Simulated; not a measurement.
**C₃H₅Al: one molecule under many settings**

Aim: run C₃H₅Al under a spread of inputs, and see what each costs and gives.

Method: the settings change from run to run; program: unnamed code, Gaussian basis.

### 1 The geometry

The geometry comes from an earlier relaxation with PBE0-D4 in a triple-zeta def2 set; it is a stationary point, not always the lowest conformer.

SMILES `C=[C]1[CH2][AlH]1`, 9 atoms, charge 0, spin multiplicity 1.

Atoms are counted from 1 here; the program's logs count them from 0.

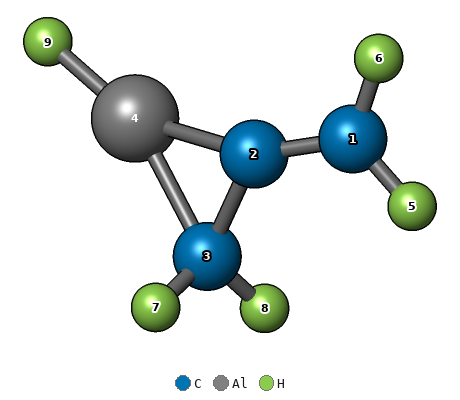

The geometry (carbon blue, aluminium grey, hydrogen green); atoms are numbered from 1 in the order of the file.

### 2 PBEsol/cc-pVTZ-DK

This run has coordinates scaled by 1.12, D3(BJ) dispersion, the search for lower states set to off.

in.yaml

```yaml
crystal:
  periodic: [false, false, false]
  atoms:
    - {symbol: C, position_ang: [-0.162494, 1.291420, -1.275219]}
    - {symbol: C, position_ang: [0.042098, 0.479280, -0.048639]}
    - {symbol: C, position_ang: [0.527535, -1.168412, 0.108999]}
    - {symbol: Al, position_ang: [-0.506424, -0.339173, 1.809088]}
    - {symbol: H, position_ang: [0.146939, 0.879201, -2.383014]}
    - {symbol: H, position_ang: [-0.643547, 2.407629, -1.227651]}
    - {symbol: H, position_ang: [1.728172, -1.280536, 0.340983]}
    - {symbol: H, position_ang: [0.189875, -1.952048, -0.764790]}
    - {symbol: H, position_ang: [-1.223144, -0.369331, 3.421201]}
basis:
  gaussian: {orbitals: cc-pVTZ-DK}
hamiltonian: {xc: {name: PBEsol}, dispersion: d3bj}
scf: {lower_state_search: off}
```

Run with:

```console
$ dft run in.yaml --threads 2 --pin off --events-out ev --progress --plain --max-ram 4352MiB
```

Standard output:

```text
Functional definition: PBEsol
  name "PBEsol"
  cite "Perdew et al., Phys. Rev. Lett. 100, 136406 (2008) doi:10.1103/PhysRevLett.100.136406"
  cite "Perdew, Burke & Ernzerhof, Phys. Rev. Lett. 77, 3865 (1996) doi:10.1103/PhysRevLett.77.3865"
  parent pbesol
  exchange = pbesol_x
  correlation = pbesol_c
these checks for a lower state are left out or cut short: stability, starts, cluster_reference, orbital_swaps, neighbouring_geometries, increment
1065 factors; their error is unknown
mean field evaluation 1: about -9750.5311 eV, gradient 6.6e1 eV
mean field evaluation 2: about -9620.3075 eV, gradient 1.7e2 eV
mean field evaluation 4: about -9760.3710 eV, gradient 3.2e1 eV
mean field evaluation 8: about -9763.5245 eV, gradient 4.7e-1 eV
mean field evaluation 16: about -9763.5026 eV, gradient 3.5e-4 eV
mean field -9763.50264124 eV, -358.8021041259 hartree, gradient 1.1e-6 eV, S^2 0.000000; 0 other end points of the search recorded, 0 dependent functions left out
reference -9763.50268909 eV, -358.8021058841 hartree; 18, 18 occupied and 176, 176 virtual orbitals, 1065 factors
Total energy: -9763.56644731 eV, -358.8044489558 hartree
Relativity: scalar
Checks for a lower state left out: stability, starts, cluster_reference, orbital_swaps, neighbouring_geometries, increment
```

Wall time 1.7 s (2 threads of Arm Neoverse V1, shared host); peak memory 0.38 GiB.

### 3 wB97X-V/cc-pVTZ-DK

Options: charge -1, multiplicity 2, restricted open-shell orbitals, relativity set to scalar, high accuracy.

in.yaml

```yaml
crystal:
  periodic: [false, false, false]
  atoms:
    - {symbol: C, position_ang: [-0.145084, 1.153054, -1.138588]}
    - {symbol: C, position_ang: [0.037587, 0.427929, -0.043428]}
    - {symbol: C, position_ang: [0.471013, -1.043225, 0.097320]}
    - {symbol: Al, position_ang: [-0.452165, -0.302833, 1.615257]}
    - {symbol: H, position_ang: [0.131195, 0.785001, -2.127691]}
    - {symbol: H, position_ang: [-0.574596, 2.149669, -1.096117]}
    - {symbol: H, position_ang: [1.543011, -1.143336, 0.304450]}
    - {symbol: H, position_ang: [0.169531, -1.742900, -0.682848]}
    - {symbol: H, position_ang: [-1.092093, -0.329759, 3.054644]}
basis:
  gaussian: {orbitals: cc-pVTZ-DK}
total_charge: -1
magnetization: {spin_polarized: false, initial_magnetization: 1}
hamiltonian: {xc: {name: wB97X-V}, pseudopotentials: {relativity: scalar}}
accuracy: high
output: {forces: true}
```

The command is unchanged.

Standard output, shortened:

```text
Functional definition: wB97X-V
  name "wB97X-V"
  cite "Mardirossian & Head-Gordon, Phys. Chem. Chem. Phys. 16, 9904 (2014) doi:10.1039/C3CP54374A"
  cite "Becke, J. Chem. Phys. 107, 8554 (1997) doi:10.1063/1.475007"
  cite "Vydrov & Van Voorhis, J. Chem. Phys. 133, 244103 (2010) doi:10.1063/1.3521275"
[...]
      + integral(e_c_pw_opposite_spin*poly(b97_u_opposite, cos0, cos1)) + vv10(b, c)
3398 factors; integrals over basis functions are off by at most 3.1e-9 eV
470 factors; integrals over basis functions are off by at most 2.3e-9 eV
[...]
mean field -9798.83577680 eV, -360.1005729079 hartree, gradient 6.4e-8 eV, S^2 0.750000; 2 other end points of the search recorded, 0 dependent functions left out
[...]
reference -9798.83577674 eV, -360.1005729058 hartree; 19, 18 occupied and 175, 176 virtual orbitals, 3398 factors
Total energy: -9798.83577674 eV, -360.1005729058 hartree
Relativity: scalar
Atom 0 at    -0.145084     1.153054    -1.138588 Å, force     0.218657     0.115456    -0.508226 eV/Å
Atom 1 at     0.037587     0.427929    -0.043428 Å, force    -0.255038     0.101440     0.193881 eV/Å
Atom 2 at     0.471013    -1.043225     0.097320 Å, force     0.566412    -0.418508    -0.331021 eV/Å
Atom 3 at    -0.452165    -0.302833     1.615257 Å, force    -0.320123     0.140501     1.140747 eV/Å
Atom 4 at     0.131195     0.785001    -2.127691 Å, force     0.070078    -0.013315    -0.176714 eV/Å
Atom 5 at    -0.574596     2.149669    -1.096117 Å, force    -0.071051     0.087462    -0.027331 eV/Å
Atom 6 at     1.543011    -1.143336     0.304450 Å, force     0.001641     0.020300    -0.193196 eV/Å
Atom 7 at     0.169531    -1.742900    -0.682848 Å, force    -0.084835    -0.002678    -0.243833 eV/Å
Atom 8 at    -1.092093    -0.329759     3.054644 Å, force    -0.125741    -0.030657     0.145693 eV/Å
Dipole moment:     0.143587    -0.018789    -0.509921 e Å
```

Wall time 2.4 min (2 threads of Arm Neoverse V1, shared host); peak memory 1.6 GiB.

Largest force 1.193 eV/Å.

### 4 PBE0/cc-pVTZ

Options: D3(BJ) dispersion, relativity set to scalar.

Edit in.yaml of step 3 so:

```diff
@@ -13,7 +13,3 @@
 basis:
-  gaussian: {orbitals: cc-pVTZ-DK}
-total_charge: -1
-magnetization: {spin_polarized: false, initial_magnetization: 1}
-hamiltonian: {xc: {name: wB97X-V}, pseudopotentials: {relativity: scalar}}
-accuracy: high
-output: {forces: true}
+  gaussian: {orbitals: cc-pVTZ}
+hamiltonian: {xc: {name: PBE0}, dispersion: d3bj, pseudopotentials: {relativity: scalar}}
```

The command is unchanged.

Standard output:

```text
Functional definition: PBE0
  name "PBE0"
  cite "Adamo & Barone, J. Chem. Phys. 110, 6158 (1999) doi:10.1063/1.478522"
  cite "Perdew, Burke & Ernzerhof, Phys. Rev. Lett. 77, 3865 (1996) doi:10.1103/PhysRevLett.77.3865"
  parent pbe
  parameter a = 0.25
  parameter kappa = 0.804
  parameter beta = 0.06672455060314922
  exchange = (1 - a)*pbe_x(kappa = kappa, mu = beta*pi^2/3) + a*exact_x
  correlation = pbe_c(beta = beta)
1104 factors; their error is unknown
mean field evaluation 1: about -9781.9720 eV, gradient 6.4e1 eV
mean field evaluation 2: about -9738.7400 eV, gradient 1.3e2 eV
mean field evaluation 4: about -9792.4364 eV, gradient 1.0e1 eV
mean field evaluation 8: about -9792.7084 eV, gradient 6.6e-2 eV
mean field evaluation 16: about -9792.7204 eV, gradient 5.6e-5 eV
mean field -9792.72036623 eV, -359.8758357146 hartree, gradient 5.6e-5 eV, S^2 0.000000; 0 other end points of the search recorded, 0 dependent functions left out
reference -9792.72039980 eV, -359.8758369482 hartree; 18, 18 occupied and 176, 176 virtual orbitals, 1104 factors
Total energy: -9792.86529583 eV, -359.8811617792 hartree
Relativity: scalar
```

Wall time 2.8 s (2 threads of Arm Neoverse V1, shared host); peak memory 0.38 GiB.

### 5 wPBEh/def2-SVP

Set apart from the defaults: coordinates scaled by 1.12.

in.yaml

```yaml
crystal:
  periodic: [false, false, false]
  atoms:
    - {symbol: C, position_ang: [-0.162494, 1.291420, -1.275219]}
    - {symbol: C, position_ang: [0.042098, 0.479280, -0.048639]}
    - {symbol: C, position_ang: [0.527535, -1.168412, 0.108999]}
    - {symbol: Al, position_ang: [-0.506424, -0.339173, 1.809088]}
    - {symbol: H, position_ang: [0.146939, 0.879201, -2.383014]}
    - {symbol: H, position_ang: [-0.643547, 2.407629, -1.227651]}
    - {symbol: H, position_ang: [1.728172, -1.280536, 0.340983]}
    - {symbol: H, position_ang: [0.189875, -1.952048, -0.764790]}
    - {symbol: H, position_ang: [-1.223144, -0.369331, 3.421201]}
basis:
  gaussian: {orbitals: def2-SVP}
hamiltonian: {xc: {name: wPBEh}}
```

Same command.

Standard output, shortened:

```text
Functional definition: wPBEh
  name "wPBEh"
  cite "Heyd, Scuseria & Ernzerhof, J. Chem. Phys. 118, 8207 (2003) doi:10.1063/1.1564060"
  cite "Krukau, Vydrov, Izmaylov & Scuseria, J. Chem. Phys. 125, 224106 (2006) doi:10.1063/1.2404663"
  cite "Heyd & Scuseria, J. Chem. Phys. 120, 7274 (2004) doi:10.1063/1.1668634"
  cite "Ernzerhof & Perdew, J. Chem. Phys. 109, 3313 (1998) doi:10.1063/1.476928"
  cite "Perdew, Burke & Ernzerhof, Phys. Rev. Lett. 77, 3865 (1996) doi:10.1103/PhysRevLett.77.3865"
  parent pbe
[...]
990 factors; their error is unknown
88 factors; integrals over basis functions are off by at most 5.6e-7 eV
[...]
mean field -9773.39033451 eV, -359.1654701512 hartree, gradient 8.1e-5 eV, S^2 0.000000; 0 other end points of the search recorded, 0 dependent functions left out
reference -9773.39037394 eV, -359.1654716004 hartree; 18, 18 occupied and 67, 67 virtual orbitals, 990 factors
Total energy: -9773.39037394 eV, -359.1654716004 hartree
```

It took 1.4 s on 2 threads of Arm Neoverse V1, shared host; peak memory 0.38 GiB.

### 6 r2SCAN/def2-mTZVPP

in.yaml

```yaml
crystal:
  periodic: [false, false, false]
  atoms:
    - {symbol: C, position_ang: [-0.145084, 1.153054, -1.138588]}
    - {symbol: C, position_ang: [0.037587, 0.427929, -0.043428]}
    - {symbol: C, position_ang: [0.471013, -1.043225, 0.097320]}
    - {symbol: Al, position_ang: [-0.452165, -0.302833, 1.615257]}
    - {symbol: H, position_ang: [0.131195, 0.785001, -2.127691]}
    - {symbol: H, position_ang: [-0.574596, 2.149669, -1.096117]}
    - {symbol: H, position_ang: [1.543011, -1.143336, 0.304450]}
    - {symbol: H, position_ang: [0.169531, -1.742900, -0.682848]}
    - {symbol: H, position_ang: [-1.092093, -0.329759, 3.054644]}
basis:
  gaussian: {orbitals: def2-mTZVPP}
hamiltonian: {xc: {name: r2SCAN}}
output: {forces: true}
```

The command is unchanged.

Standard output, shortened:

```text
Functional definition: r2SCAN
  name "r2SCAN"
  cite "Furness, Kaplan, Ning, Perdew & Sun, J. Phys. Chem. Lett. 11, 8208 (2020) doi:10.1021/acs.jpclett.0c02405"
  cite "Furness, Kaplan, Ning, Perdew & Sun, J. Phys. Chem. Lett. 11, 9248 (2020) doi:10.1021/acs.jpclett.0c03077"
  parent r2scan
[...]
1073 factors; their error is unknown
[...]
mean field -9784.93059693 eV, -359.5895669729 hartree, gradient 3.4e-5 eV, S^2 0.000000; 0 other end points of the search recorded, 0 dependent functions left out
[...]
reference -9784.93060971 eV, -359.5895674426 hartree; 18, 18 occupied and 86, 86 virtual orbitals, 1073 factors
Total energy: -9784.93060971 eV, -359.5895674426 hartree
Atom 0 at    -0.145084     1.153054    -1.138588 Å, force    -0.045277     0.117206    -0.208828 eV/Å
Atom 1 at     0.037587     0.427929    -0.043428 Å, force     0.059978     0.015627     0.123879 eV/Å
Atom 2 at     0.471013    -1.043225     0.097320 Å, force     0.057547    -0.107888    -0.046475 eV/Å
Atom 3 at    -0.452165    -0.302833     1.615257 Å, force    -0.114658     0.022741     0.225698 eV/Å
Atom 4 at     0.131195     0.785001    -2.127691 Å, force     0.012019    -0.016365    -0.040826 eV/Å
Atom 5 at    -0.574596     2.149669    -1.096117 Å, force    -0.011662     0.029597     0.006510 eV/Å
Atom 6 at     1.543011    -1.143336     0.304450 Å, force     0.046628    -0.018257    -0.017674 eV/Å
Atom 7 at     0.169531    -1.742900    -0.682848 Å, force    -0.000335    -0.032155    -0.049771 eV/Å
Atom 8 at    -1.092093    -0.329759     3.054644 Å, force    -0.004240    -0.010507     0.007486 eV/Å
Dipole moment:    -0.079822    -0.088492     0.192117 e Å
```

It took 3.3 s on 2 threads of Arm Neoverse V1, shared host; peak memory 0.38 GiB.

Largest force 0.254 eV/Å, dipole 1.09 D.

### 7 r2SCAN/def2-TZVP

Options: the search for lower states set to off.

Edit in.yaml of step 6 so:

```diff
@@ -13,4 +13,5 @@
 basis:
-  gaussian: {orbitals: def2-mTZVPP}
+  gaussian: {orbitals: def2-TZVP}
 hamiltonian: {xc: {name: r2SCAN}}
+scf: {lower_state_search: off}
 output: {forces: true}
```

The command is unchanged.

Standard output, shortened:

```text
Functional definition: r2SCAN
  name "r2SCAN"
  cite "Furness, Kaplan, Ning, Perdew & Sun, J. Phys. Chem. Lett. 11, 8208 (2020) doi:10.1021/acs.jpclett.0c02405"
  cite "Furness, Kaplan, Ning, Perdew & Sun, J. Phys. Chem. Lett. 11, 9248 (2020) doi:10.1021/acs.jpclett.0c03077"
  parent r2scan
[...]
1019 factors; their error is unknown
[...]
mean field -9785.24686826 eV, -359.6011897299 hartree, gradient 1.9e-6 eV, S^2 0.000000; 0 other end points of the search recorded, 0 dependent functions left out
[...]
reference -9785.24688145 eV, -359.6011902146 hartree; 18, 18 occupied and 142, 142 virtual orbitals, 1019 factors
Total energy: -9785.24688145 eV, -359.6011902146 hartree
Atom 0 at    -0.145084     1.153054    -1.138588 Å, force    -0.029456     0.088376    -0.159368 eV/Å
Atom 1 at     0.037587     0.427929    -0.043428 Å, force     0.001106     0.024872     0.181507 eV/Å
Atom 2 at     0.471013    -1.043225     0.097320 Å, force    -0.002565    -0.109543     0.008041 eV/Å
Atom 3 at    -0.452165    -0.302833     1.615257 Å, force    -0.004231     0.020342     0.035298 eV/Å
Atom 4 at     0.131195     0.785001    -2.127691 Å, force     0.001315    -0.007996    -0.035320 eV/Å
Atom 5 at    -0.574596     2.149669    -1.096117 Å, force    -0.003525     0.014501    -0.006000 eV/Å
Atom 6 at     1.543011    -1.143336     0.304450 Å, force     0.020972    -0.014523     0.003830 eV/Å
Atom 7 at     0.169531    -1.742900    -0.682848 Å, force     0.021781    -0.007351    -0.040078 eV/Å
Atom 8 at    -1.092093    -0.329759     3.054644 Å, force    -0.005398    -0.008679     0.012092 eV/Å
Dipole moment:    -0.077668    -0.082388     0.198800 e Å
Checks for a lower state left out: stability, starts, cluster_reference, orbital_swaps, neighbouring_geometries, increment
```

Wall time 3.9 s (2 threads of Arm Neoverse V1, shared host); peak memory 0.38 GiB.

Largest force 0.185 eV/Å, dipole 1.10 D.

### 8 BHLYP/ANO-RCC-VTZP

This run has unrestricted orbitals, atoms shaken by 0.03 Å, D3(BJ) dispersion.

in.yaml

```yaml
crystal:
  periodic: [false, false, false]
  atoms:
    - {symbol: C, position_ang: [-0.116087, 1.112899, -1.181721]}
    - {symbol: C, position_ang: [0.046138, 0.426908, -0.040322]}
    - {symbol: C, position_ang: [0.478416, -1.075978, 0.118331]}
    - {symbol: Al, position_ang: [-0.448492, -0.310106, 1.596627]}
    - {symbol: H, position_ang: [0.120657, 0.846910, -2.146088]}
    - {symbol: H, position_ang: [-0.580513, 2.099227, -1.104391]}
    - {symbol: H, position_ang: [1.495718, -1.148192, 0.271476]}
    - {symbol: H, position_ang: [0.162661, -1.728556, -0.683016]}
    - {symbol: H, position_ang: [-1.142397, -0.303183, 3.063574]}
basis:
  gaussian: {orbitals: ANO-RCC-VTZP}
magnetization: {spin_polarized: true, initial_magnetization: 0}
hamiltonian: {xc: {name: BHLYP}, dispersion: d3bj}
```

Same command.

Standard output:

```text
Functional definition: BHLYP
  name "BHLYP"
  cite "Becke, J. Chem. Phys. 98, 1372 (1993) doi:10.1063/1.464304"
  cite "Becke, Phys. Rev. A 38, 3098 (1988) doi:10.1103/PhysRevA.38.3098"
  cite "Lee, Yang & Parr, Phys. Rev. B 37, 785 (1988) doi:10.1103/PhysRevB.37.785"
  parameter a = 0.5
  exchange = (1 - a)*b88_x + a*exact_x
  correlation = lyp_c
1481 factors; their error is unknown
mean field evaluation 1: about -9791.1653 eV, gradient 3.9e1 eV
mean field evaluation 2: about -9787.0638 eV, gradient 4.6e1 eV
mean field evaluation 4: about -9799.1049 eV, gradient 3.1e0 eV
mean field evaluation 8: about -9799.1500 eV, gradient 5.1e-2 eV
mean field evaluation 16: about -9799.1379 eV, gradient 4.1e-5 eV
mean field -9799.13793630 eV, -360.1116770647 hartree, gradient 7.6e-5 eV, S^2 0.000000; 1 other end points of the search recorded, 0 dependent functions left out
reference -9799.13814689 eV, -360.1116848040 hartree; 18, 18 occupied and 176, 176 virtual orbitals, 1481 factors
Total energy: -9799.38053407 eV, -360.1205923683 hartree
Relativity: scalar
```

Run time: 23 s. Hardware: 2 threads of Arm Neoverse V1, shared host; peak memory 0.85 GiB.

⟨S²⟩ 0.000.

### 9 r2SCAN50/def2-mTZVPP

This run has charge +1, multiplicity 2, D3(BJ) with three-body dispersion, relativity set to none.

in.yaml

```yaml
crystal:
  periodic: [false, false, false]
  atoms:
    - {symbol: C, position_ang: [-0.145084, 1.153054, -1.138588]}
    - {symbol: C, position_ang: [0.037587, 0.427929, -0.043428]}
    - {symbol: C, position_ang: [0.471013, -1.043225, 0.097320]}
    - {symbol: Al, position_ang: [-0.452165, -0.302833, 1.615257]}
    - {symbol: H, position_ang: [0.131195, 0.785001, -2.127691]}
    - {symbol: H, position_ang: [-0.574596, 2.149669, -1.096117]}
    - {symbol: H, position_ang: [1.543011, -1.143336, 0.304450]}
    - {symbol: H, position_ang: [0.169531, -1.742900, -0.682848]}
    - {symbol: H, position_ang: [-1.092093, -0.329759, 3.054644]}
basis:
  gaussian: {orbitals: def2-mTZVPP}
total_charge: 1
magnetization: {spin_polarized: true, initial_magnetization: 1}
hamiltonian: {xc: {name: r2SCAN50}, dispersion: d3bjatm, pseudopotentials: {relativity: none}}
output: {forces: true}
```

Same command.

Standard output, shortened:

```text
Functional definition: r2SCAN50
  name "r2SCAN50"
  cite "Bursch, Neugebauer, Ehlert & Grimme, J. Chem. Phys. 156, 134105 (2022) doi:10.1063/5.0086040"
  cite "Furness, Kaplan, Ning, Perdew & Sun, J. Phys. Chem. Lett. 11, 8208 (2020) doi:10.1021/acs.jpclett.0c02405"
  cite "Furness, Kaplan, Ning, Perdew & Sun, J. Phys. Chem. Lett. 11, 9248 (2020) doi:10.1021/acs.jpclett.0c03077"
  parent r2scan
[...]
962 factors; integrals over basis functions are off by at most 1.2e-3 eV
[...]
mean field -9775.60729786 eV, -359.2469420517 hartree, gradient 1.6e-6 eV, S^2 0.774601; 4 other end points of the search recorded, 0 dependent functions left out
[...]
reference -9775.60730639 eV, -359.2469423653 hartree; 18, 17 occupied and 86, 87 virtual orbitals, 962 factors
Total energy: -9775.66642144 eV, -359.2491148032 hartree
Atom 0 at    -0.145084     1.153054    -1.138588 Å, force    -0.683315     0.681402     0.151056 eV/Å
Atom 1 at     0.037587     0.427929    -0.043428 Å, force     1.598650    -3.174676    -1.679117 eV/Å
Atom 2 at     0.471013    -1.043225     0.097320 Å, force     0.552064     2.325854    -2.912581 eV/Å
Atom 3 at    -0.452165    -0.302833     1.615257 Å, force    -1.084912     0.321455     2.998825 eV/Å
Atom 4 at     0.131195     0.785001    -2.127691 Å, force     0.389532     0.184297     0.497861 eV/Å
Atom 5 at    -0.574596     2.149669    -1.096117 Å, force    -0.079585    -0.361308    -0.044957 eV/Å
Atom 6 at     1.543011    -1.143336     0.304450 Å, force    -0.377825     0.047282     0.848949 eV/Å
Atom 7 at     0.169531    -1.742900    -0.682848 Å, force    -0.538361     0.013299     0.609557 eV/Å
Atom 8 at    -1.092093    -0.329759     3.054644 Å, force     0.223752    -0.037607    -0.469593 eV/Å
Dipole moment:    -0.084381    -0.157531     0.179310 e Å
```

Run time: 20 s. Hardware: 2 threads of Arm Neoverse V1, shared host; peak memory 0.38 GiB.

Largest force 3.931 eV/Å, ⟨S²⟩ 0.775.

### 10 The runs in one table

```csv
level,charge,multiplicity,geometry,functions,energy (eV),time
PBEsol/cc-pVTZ-DK,0,1,scaled,194,-9763.566,1.7 s
wB97X-V/cc-pVTZ-DK,-1,2,relaxed,194,-9798.836,2.4 min
PBE0/cc-pVTZ,0,1,relaxed,194,-9792.865,2.8 s
wPBEh/def2-SVP,0,1,scaled,85,-9773.390,1.4 s
r2SCAN/def2-mTZVPP,0,1,relaxed,104,-9784.931,3.3 s
r2SCAN/def2-TZVP,0,1,relaxed,160,-9785.247,3.9 s
BHLYP/ANO-RCC-VTZP,0,1,shaken,194,-9799.381,23 s
r2SCAN50/def2-mTZVPP,1,2,relaxed,104,-9775.666,20 s
```

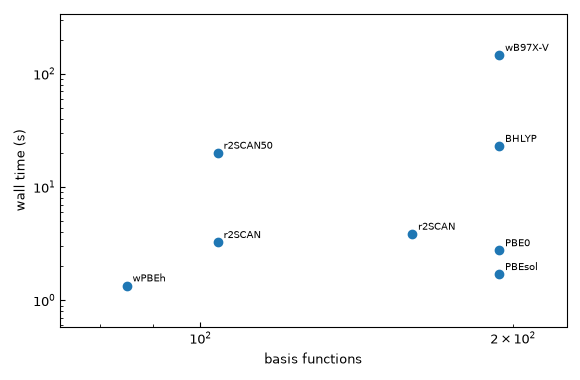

Wall time against the number of basis functions (shared host).

### 11 What came out

```
                                         quantity                        value
                                             runs                            8
                                         quickest        wPBEh/def2-SVP, 1.4 s
                                          slowest  wB97X-V/cc-pVTZ-DK, 2.4 min
spread of total energies, same state and geometry                       7.9 eV
                  dipole, same state and geometry               1.09 to 1.10 D
```

wB97X-V/cc-pVTZ-DK took 109 times as long as wPBEh/def2-SVP. The jobs differ in tasks and options as well as level. Total energies at one charge and spin differ by 8 eV between levels, so only differences within one level mean anything. Some of these runs are scalar-relativistic and others not, which shifts the totals of all-electron atoms past neon by eV; core potentials, where a basis has them, take the core out of the total altogether. At the PBE0-D4/def2-TZVP geometry and in the same state, runs without warnings or point charges leave forces up to 0.25 eV/Å (r2SCAN/def2-mTZVPP).
